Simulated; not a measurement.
# Mg2Ge (Fm-3m): zone-centre modes against carrier density, part 2 of 2

Aim: how far do free carriers move the optical modes of Mg2Ge (Fm-3m)?

DFT LDA, scalar-relativistic, plane waves, PAW; PAW set soft_1.

So far. Step 3 (Tight relaxation): The forces vanish by symmetry and the pressure is 0.004 GPa, within the tolerances set. The cell now holds 20.70 Å³/atom. Step 4 (Ground state of a member: no carriers): The forces vanish by symmetry.

The database entry behind the starting cell differs from later determinations by our own check (0.1 to 0.3 % short, probably kX units), so it need not match the best structure at ambient conditions.

### 5. Modes of this member: no carriers

The force constants come from the linear response of the density to a displacement.

The zone-centre modes follow for no carriers.

Contents of input.yaml:

```yaml
crystal:
  lattice:
    - [0.0, 3.1432951139, 3.1432951139]
    - [3.1432951139, 0.0, 3.1432951139]
    - [3.1432951139, 3.1432951139, 0.0]
  atoms:
    - { symbol: Mg, position: [0.25, 0.25, 0.25] }
    - { symbol: Mg, position: [0.75, 0.75, 0.75] }
    - { symbol: Ge, position: [0.0, 0.0, 0.0] }
kpoints:
  mp_grid: { grid: [30, 30, 30] }
hamiltonian:
  xc: lda
  pseudopotentials: { kind: paw, paw: { folder: soft_1 }, xc_functional: pbe }
scf:
  occupations: { method: fermi_dirac, width: 0.03 }
output:
  eigenvalues: true
phonons:
  method: dfpt
```

The run is started by

```bash
> dft run input.yaml --threads 8 --pin off --max-ram 16384MiB --backend cpu --events-out ev --progress --plain --runs-dir out
```

Numbers of over 12 decimals in the logs are rounded to 6 here.

Log:

```text
zone centre: on kpoints.mp_grid the ground state, and the responses unless they are solved on pairs of k-points, stand on 1992 of the mesh's 27000 k-points, reduced under 8 symmetry operations, with k and −k counted as one. Each operation leaves every solved displacement unchanged or reverses it
[...]
Crystal: 3 atoms, lattice volume = 62.113 Å³
Basis set: ecut = 420 eV, 1243 PW (Γ), exchange–correlation on 60×60×60 points (8 copies of the dense FFT grid, shifted against one another)
Bands: 21, of which v1, the nominal top of the filled ones, is band 17 counted from 1 (16 counted from 0)
Symmetry: 48 space group operations
k-points: 1992 of 27000 (irreducible under 8 space group operations, time reversal used)
[...]
SCF iter   1: F=—  HF=-8020.018303 eV  |F-HF|=—  |Δ(HF+E_count)|=         —  Δρ=3.28e-2  dr2=5.95e-1  ethr=3.10e-3  ⟨swp⟩=6.1  Hψ=190911  notcnv=0
[...]
SCF iter   9: F=-8019.872210 eV  HF=-8019.872210 eV  |F-HF|=0.00e0  |Δ(HF+E_count)|=  3.18e-11  Δρ=2.96e-8  dr2=2.48e-13  ethr=1.00e-12  ⟨swp⟩=6.0  Hψ=186981  notcnv=0
SCF 1 converged in 9 iterations: F = -8019.872210 eV  dr2 = 2.48e-13
[...]
DFPT response loops at Γ: preconditioner auto → Kerker (q_TF=auto, 2.468 Å⁻¹) (partly filled bands, converged f_vac=0.023); β = 1.00, the filter's whole step (`scf.mixing.beta` (0.50) is not read by the response loops under this deck's `scf.mixing.preconditioner`; to damp them name `kerker` or `kerker_dos`, under which they read `scf.mixing.beta`, and type it under 1.00, their step now; both keys bind the ground state too); Broyden in place of MSR1
SCF converged after 9 iterations
Free energy (F): -8019.872210 eV
[...]
Internal energy: -8019.872118 eV  (E = F + TS)
E sigma→0 (E₀):  -8019.872164 eV
Entropy (-TS):   -0.000091 eV (-0.030 meV/atom)
Fermi energy:    7.142774 eV
[...]
--- Band table (eV; the first three rows and the last of 1992) ---
  k-point 0: bands = [... 13 lower, -2.9148, 7.0640, 7.0640, 7.0640, 8.2233, 9.9609, 9.9609, 9.9609]
  k-point 1: bands = [... 13 lower, -2.9050, 6.8864, 7.0509, 7.0509, 8.3598, 9.9786, 9.9852, 9.9852]
  k-point 2: bands = [... 13 lower, -2.8758, 6.5017, 7.0132, 7.0132, 8.6020, 10.0542, 10.0542, 10.0556]
  k-point 1991: bands = [... 13 lower, -1.0990, 3.1816, 3.4084, 4.2790, 9.7821, 10.6336, 10.9962, 11.2824]
--- Phonons (Γ-DFPT): 2 representative perturbations + reference, on 1992 of 27000 k-points (Σ response iterations 6) ---
  k mesh reduced under 8 symmetry operations, with k and −k counted as one. Each operation leaves every solved displacement unchanged or reverses it
  ASR residual: 2.471e-5 → 0.000e0 eV/Å²; symmetrization residual: 1.902e-6 eV/Å²
  ASR residual per site (eV/Å²): 2.47e-5 2.47e-5 1.46e-5
  Γ frequencies (cm⁻¹): 0.00 0.00 0.00 221.83 221.83 221.83 260.21 260.21 260.21
  non-analytic LO–TO correction: not included (Born effective charges unavailable; polar crystals: no LO–TO splitting at Γ)
```

The job ended after 1.7 min (8 threads of Arm Neoverse V1, shared host; peak memory 6.6 GiB; 12 min of CPU time).

This step gave:

```yaml
sum_rule_residual_before_enforcement: 2.47e-5 eV/Å²
point_group: m-3m
highest_optical_mode_at_the_zone_centre_no_lo_to_term: 260.2 cm⁻¹
lowest_optical_zone_centre_mode: 221.8 cm⁻¹
```

Without the LO-TO term. Patterns of degenerate modes are one choice out of their space. The modes at Γ (shares of kinetic energy by element, %):

```csv
mode,frequency (cm⁻¹),symmetry,Mg %,Ge %
1,0.0,acoustic,40,60
2,0.0,acoustic,40,60
3,0.0,acoustic,40,60
4,221.8,T1u,60,40
5,221.8,T1u,60,40
6,221.8,T1u,60,40
7,260.2,T2g,100,0
8,260.2,T2g,100,0
9,260.2,T2g,100,0
```

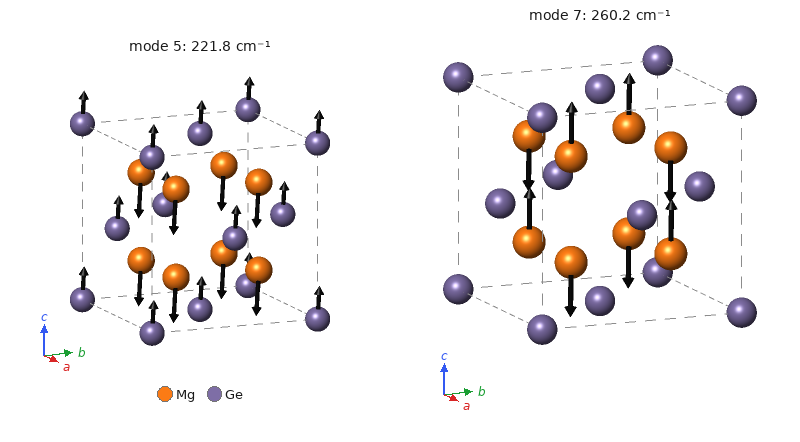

Displacement patterns of modes 5 and 7 at Γ; arrows are exaggerated. Some periodic images of atoms are drawn too.

Without the LO-TO term the lowest optical mode is real, 222 cm⁻¹, and the highest lies at 260.2 cm⁻¹.

### 6. Ground state of a member: 15 × 10²⁰ electrons per cm³

The cell of the neutral crystal is kept with 15 × 10²⁰ electrons per cm³, balanced by a uniform background. The bands are sampled on 30×30×30 points with Fermi-Dirac filling of 0.03 eV.

input.yaml: that of step 5 with these lines changed.

```diff
@@ -9,2 +9,3 @@
     - { symbol: Ge, position: [0.0, 0.0, 0.0] }
+total_charge: -0.09317
 kpoints:
@@ -17,4 +18,4 @@
 output:
+  forces: true
+  stress: true
   eigenvalues: true
-phonons:
-  method: dfpt
```

Log:

```text
[...]
Crystal: 3 atoms, lattice volume = 62.113 Å³
Basis set: ecut = 420 eV, 1243 PW (Γ)
Bands: 22, of which v1, the nominal top of the filled ones, is band 17 counted from 1 (16 counted from 0)
Symmetry: 48 space group operations
[...]
k-points: 752 of 27000
[...]
k-point 0: bands = [... 13 lower, -2.9540, 7.0241, 7.0241, 7.0241, 8.1797, 9.9221, 9.9221, 9.9221, ... 1 higher]
  k-point 1: bands = [... 13 lower, -2.9442, 6.8462, 7.0109, 7.0109, 8.3165, 9.9398, 9.9464, 9.9464, ... 1 higher]
  k-point 2: bands = [... 13 lower, -2.9150, 6.4613, 6.9733, 6.9733, 8.5592, 10.0155, 10.0155, 10.0165, ... 1 higher]
  k-point 751: bands = [... 13 lower, -1.1382, 3.1422, 3.3691, 4.2384, 9.7382, 10.5943, 10.9565, 11.2430, ... 1 higher]
[key lines of the parts left out:]
SCF converged after 9 iterations
Free energy (F): -8019.174093 eV
Fermi energy:    7.651343 eV
P = ⅓ Tr σ = -0.8236 GPa (-8.236 kbar)
```

Elapsed: 8.4 s, on 8 threads; peak memory 0.92 GiB.

The forces vanish by symmetry.

### 7. Modes of this member: 15 × 10²⁰ electrons per cm³

The zone-centre modes follow for 15 × 10²⁰ electrons per cm³.

input.yaml: that of step 6 with these lines changed.

```diff
@@ -18,4 +18,4 @@
 output:
-  forces: true
-  stress: true
   eigenvalues: true
+phonons:
+  method: dfpt
```

Log:

```text
[...]
Crystal: 3 atoms, lattice volume = 62.113 Å³
Basis set: ecut = 420 eV, 1243 PW (Γ), exchange–correlation on 60×60×60 points (8 copies of the dense FFT grid, shifted against one another)
Bands: 22, of which v1, the nominal top of the filled ones, is band 17 counted from 1 (16 counted from 0)
Symmetry: 48 space group operations
k-points: 1992 of 27000 (irreducible under 8 space group operations, time reversal used)
[...]
k-point 2: bands = [... 13 lower, -2.9150, 6.4614, 6.9733, 6.9733, 8.5592, 10.0155, 10.0155, 10.0165, ... 1 higher]
  k-point 1991: bands = [... 13 lower, -1.1381, 3.1422, 3.3691, 4.2385, 9.7382, 10.5943, 10.9565, 11.2431, ... 1 higher]
[...]
ASR residual: 3.913e-5 → 0.000e0 eV/Å²; symmetrization residual: 1.102e-7 eV/Å²
  ASR residual per site (eV/Å²): 2.48e-5 2.48e-5 3.91e-5
  Γ frequencies (cm⁻¹): 0.00 0.00 0.00 220.22 220.22 220.22 253.67 253.67 253.67
[...]
[key lines of the parts left out:]
SCF converged after 11 iterations
Free energy (F): -8019.174094 eV
Fermi energy:    7.651338 eV
```

Run time: 2 min. Hardware: 8 threads; peak memory 6.6 GiB.

This step gave:

```
sum-rule residual before enforcement                    : 3.91e-5 eV/Å²
highest optical mode at the zone centre (no LO-TO term) : 253.7 cm⁻¹
lowest optical zone-centre mode                         : 220.2 cm⁻¹
```

Without the LO-TO term. Patterns of degenerate modes are one choice out of their space. Modes at Γ, with each element's share of the kinetic energy:

```csv
mode,frequency (cm⁻¹),symmetry,Mg %,Ge %
1,0.0,acoustic,40,60
2,0.0,acoustic,40,60
3,0.0,acoustic,40,60
4,220.2,T1u,60,40
5,220.2,T1u,60,40
6,220.2,T1u,60,40
7,253.7,T2g,100,0
8,253.7,T2g,100,0
9,253.7,T2g,100,0
```

Without the LO-TO term the lowest optical mode is real, 220 cm⁻¹, and the highest lies at 253.7 cm⁻¹.

For the highest optical mode at the zone centre (no LO-TO term), step 5 gave 260 cm⁻¹; this run, with carriers 15 × 10²⁰ cm⁻³, gives 254 cm⁻¹ (-3 %).

### 8. A check on a coarser mesh: 2 × 10²⁰ electrons per cm³

To see what the mesh is worth, the run for 2 × 10²⁰ electrons per cm³ is repeated on 24×24×24 points.

input.yaml: that of step 7 with these lines changed.

```diff
@@ -9,5 +9,5 @@
     - { symbol: Ge, position: [0.0, 0.0, 0.0] }
-total_charge: -0.09317
+total_charge: -0.012423
 kpoints:
-  mp_grid: { grid: [30, 30, 30] }
+  mp_grid: { grid: [24, 24, 24] }
 hamiltonian:
```

Log:

```text
[...]
Crystal: 3 atoms, lattice volume = 62.113 Å³
Basis set: ecut = 420 eV, 1243 PW (Γ), exchange–correlation on 60×60×60 points (8 copies of the dense FFT grid, shifted against one another)
Bands: 22, of which v1, the nominal top of the filled ones, is band 17 counted from 1 (16 counted from 0)
Symmetry: 48 space group operations
k-points: 1063 of 13824 (irreducible under 8 space group operations, time reversal used)
[...]
k-point 2: bands = [... 13 lower, -2.8595, 6.2748, 6.9811, 6.9811, 8.6954, 10.0968, 10.0968, 10.1274, ... 1 higher]
  k-point 1062: bands = [... 13 lower, -1.1041, 3.2863, 3.2863, 4.2676, 9.8658, 10.8921, 10.9487, 10.9487, ... 1 higher]
[...]
ASR residual: 4.795e-5 → 0.000e0 eV/Å²; symmetrization residual: 1.604e-6 eV/Å²
  ASR residual per site (eV/Å²): 4.80e-5 4.80e-5 1.91e-5
  Γ frequencies (cm⁻¹): 0.00 0.00 0.00 221.60 221.60 221.60 259.33 259.33 259.33
[...]
[key lines of the parts left out:]
SCF converged after 11 iterations
Free energy (F): -8019.781885 eV
Fermi energy:    7.339530 eV
```

Elapsed: 63 s, on 8 threads; peak memory 3.6 GiB.

Numbers from this step:

```
sum-rule residual before enforcement                    : 4.80e-5 eV/Å²
highest optical mode at the zone centre (no LO-TO term) : 259.3 cm⁻¹
lowest optical zone-centre mode                         : 221.6 cm⁻¹
```

The highest mode comes at 259.3 cm⁻¹, against 259.3 cm⁻¹ on 30×30×30 points.

### 9. A check on a coarser mesh: 10 × 10²⁰ electrons per cm³

To see what the mesh is worth, the run for 10 × 10²⁰ electrons per cm³ is repeated on 24×24×24 points.

input.yaml: that of step 8 with these lines changed.

```diff
@@ -9,3 +9,3 @@
     - { symbol: Ge, position: [0.0, 0.0, 0.0] }
-total_charge: -0.012423
+total_charge: -0.062113
 kpoints:
```

Log:

```text
[...]
Crystal: 3 atoms, lattice volume = 62.113 Å³
Basis set: ecut = 420 eV, 1243 PW (Γ), exchange–correlation on 60×60×60 points (8 copies of the dense FFT grid, shifted against one another)
Bands: 22, of which v1, the nominal top of the filled ones, is band 17 counted from 1 (16 counted from 0)
Symmetry: 48 space group operations
k-points: 1063 of 13824 (irreducible under 8 space group operations, time reversal used)
[...]
k-point 2: bands = [... 13 lower, -2.8807, 6.2529, 6.9595, 6.9595, 8.6725, 10.0758, 10.0758, 10.1061, ... 1 higher]
  k-point 1062: bands = [... 13 lower, -1.1253, 3.2650, 3.2650, 4.2458, 9.8421, 10.8709, 10.9274, 10.9274, ... 1 higher]
[...]
ASR residual: 3.109e-5 → 0.000e0 eV/Å²; symmetrization residual: 1.408e-6 eV/Å²
  ASR residual per site (eV/Å²): 3.11e-5 3.11e-5 2.04e-5
  Γ frequencies (cm⁻¹): 0.00 0.00 0.00 220.72 220.72 220.72 255.70 255.70 255.70
[...]
[key lines of the parts left out:]
SCF converged after 11 iterations
Free energy (F): -8019.410582 eV
Fermi energy:    7.567367 eV
```

Elapsed: 63 s, on 8 threads; peak memory 3.6 GiB.

This step gave:

- sum-rule residual before enforcement: 3.11e-5 eV/Å²
- highest optical mode at the zone centre (no LO-TO term): 255.7 cm⁻¹
- lowest optical zone-centre mode: 220.7 cm⁻¹

The highest mode comes at 255.7 cm⁻¹, against 255.6 cm⁻¹ on 30×30×30 points.

### 10. All members side by side

The members are set side by side, also those not shown above.

Electrons count positive and holes negative; without the LO-TO term; modes are tracked from the neutral crystal by their patterns, and those within 0.3 cm⁻¹ of each other stand once; the cell of the neutral crystal is kept and the atoms are relaxed where symmetry leaves them free; all runs use 30×30×30 k points and Fermi-Dirac smearing of 0.03 eV. Optical modes along the series:

```csv
carriers (10²⁰ cm⁻³),mode 4 T1u (cm⁻¹),mode 7 T2g (cm⁻¹)
0,221.8,260.2
1,221.7,259.9
2,221.6,259.3
4,221.4,258.2
6,221.2,257.2
10,220.7,255.6
15,220.2,253.7
```

### 11. Summary of results

| Item | Value |
| --- | --- |
| members | 7 |
| mode that changes most, in cm⁻¹ | mode 7 T2g |
| its frequency without carriers | 260.21 cm⁻¹ |
| its frequency at 15 × 10²⁰ cm⁻³ | 253.67 cm⁻¹ |

In words: At 15 × 10²⁰ electrons per cm³ the largest change in cm⁻¹ is that of mode 7 T2g, -6.54 cm⁻¹ from 260.21 cm⁻¹. At 2 and 10 × 10²⁰ cm⁻³ the coarser mesh moves the optical modes by up to 0.09 cm⁻¹, a measure of the error left by the mesh there. The response is adiabatic: the carriers follow the ions at once. Where they cannot, as for a zone-centre mode faster than their scattering, measured shifts differ, and line shapes are not given here. The background stands for dopants without their size, scattering or local bonds, and the cell is that of the neutral crystal, although carriers also change the volume at rest, which would shift the modes as well. With a gap of only 0.10 eV at this level, the filling puts some electrons and holes into the neutral crystal too. In a polar crystal the carriers also screen the field of the longitudinal modes, often the largest effect; only modes without that field are treated here. These are harmonic frequencies of a static lattice, with warm electrons: anharmonic shifts, linewidths and thermal expansion are left out. The PAW files were made for PBE; the program adapts parts of them to the functional of the run, but their partial waves stay those of PBE, an approximation that was not tested in this session. Only the zone centre was solved, so an instability at another wavevector cannot show here.

[Logs are printed without paths, hosts, clocks, repeated set-up lines and the standing remarks that a program may print on its own settings, such as how far it seeks lower states.]

[Hosts, paths, dates, database ids (printed as entryN), source tags and the programs' standing remarks are cut or masked in the printed files.]
